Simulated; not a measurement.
Two G0W0 runs on InSe (layers cut from the bulk crystal).

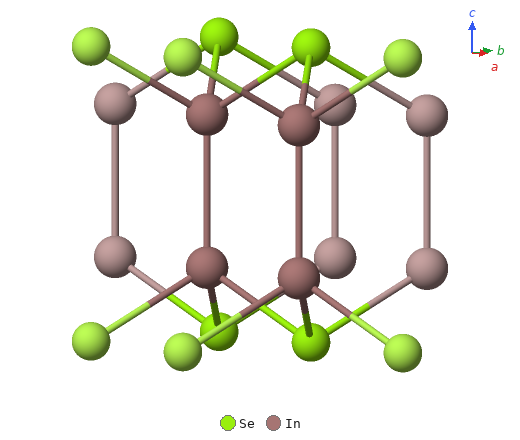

The structure (selenium green, indium brown). 2×1×1 cells are drawn. Some periodic images of atoms are drawn too.

The cell holds 4 atoms: 2 Se and 2 In. Its edges and angles: a = 4.028 Å, b = 4.028 Å, c = 34.000 Å, α = 90.0°, β = 90.0°, γ = 120.0°. It derives from InSe. Vacuum lies along c.

```xyz
4
Lattice="4.0284 0.0000 0.0000 -2.0142 3.4887 0.0000 0.0000 0.0000 34.0000" Properties=species:S:1:pos:R:3
Se    0.0000    2.3258   14.3084
In    2.0142    1.1629   15.6028
In    2.0142    1.1629   18.3972
Se    0.0000    2.3258   19.6916
```

The structure was relaxed with PBE-D3(BJ). The runs that relaxed it are not among those shown. PAW set soft_2, made with PBE.

The first (start PBE, 6×6×1 mesh, 776 empty bands, screening to 80 eV; 1 × NVIDIA H100 80GB HBM3 (shared by 6 runs) with 3 threads of AMD EPYC 7R13 (Zen 3), shared host) gave, on its mesh: starting gap 1.62 eV, G0W0 gap 2.83 eV, mean of 1 + 4πα/V (set by the cell height) 2.22, 35 s.

Question: The second changes empty bands from 776 to 1426 and screening cutoff (eV) from 80.0 to 120.0. What does it give?

It gave: starting gap 1.62 eV, G0W0 gap 2.83 eV, mean of 1 + 4πα/V (set by the cell height) 2.22, 2 min. The G0W0 gap moves by −0.01 eV, +0.00 eV from the start and −0.01 eV from the correction. Σc changes by −0.14 eV at the valence top and −0.15 eV at the conduction bottom, and Σx − Vxc between them by +0.00 eV.

Limits: not at the basis limit; coarse mesh for a sheet; no spin-orbit coupling.

[Paths, hosts, dates, memory and timing lines, banners, echoed tables and standing remarks are left out of the program output.]

[Logs are printed without paths, hosts, clocks, repeated set-up lines and the standing remarks that a program may print on its own settings, such as how far it seeks lower states.]

[Runs of the session that timed out or met a known fault of the program may be left out.]

[Cells called generated may have been cut or substituted from an entry of the Crystallography Open Database or the Materials Project.]

[Hosts, paths, dates, database ids (printed as entryN), source tags and the programs' standing remarks are cut or masked in the printed files.]
